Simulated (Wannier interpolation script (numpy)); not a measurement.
# The intrinsic spin Hall effect of Ir

Iridium (Ir) in the cubic space group Fm3̄m, a = 3.831 Å. PBE with spin–orbit coupling in the unnamed code, Wannier interpolation from 5 × 5 × 5 to 115 × 115 × 115 k-points, with Fermi occupations at 100 K. σ^z_xy is the flow along x of spin along z, driven by a field along y. Values are in (ħ/e) S/cm and double in the other common unit, ħ/2e. In this cubic crystal one number holds for every such set of perpendicular axes, up to the sign.

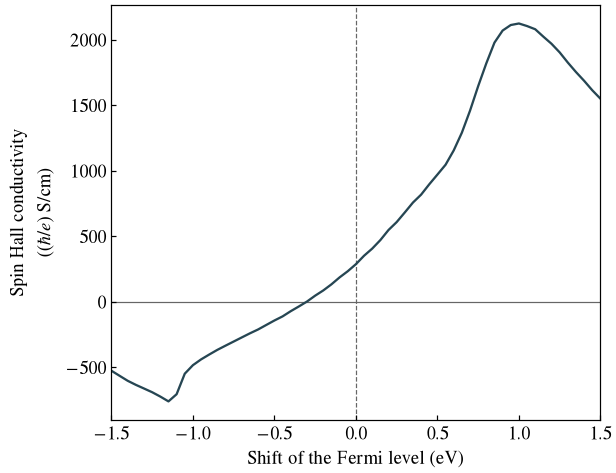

At the Fermi level the spin Hall conductivity is 286 (ħ/e) S/cm. It is sensitive to the filling: within 0.1 eV to either side it ranges from 185 to 405 (ħ/e) S/cm. The curve crosses zero at about −0.30 eV. The curve lies farthest from zero at +1.00 eV, with 2120 (ħ/e) S/cm. Other potentials or Wannier functions can move such values by a tenth or more. Across the transition series the intrinsic value tends to be negative up to about half filling of the d shell and positive beyond. Ir, with 9 valence electrons, follows that rule. Moving along the axis means filling or emptying the same bands, so it only hints at what an alloy would do. This is the intrinsic part alone; skew scattering and side jump are left out.

Values given without a source come from calculations.

Measured cost: 29 s on 2 threads of Arm Neoverse V2, shared host (Wannier interpolation script, sums over meshes up to 115×115×115, PBE, spin-orbit, Ir, 1 atom, k-mesh 5×5×5, cutoff 420 eV). The earlier runs whose files it reads are not counted.
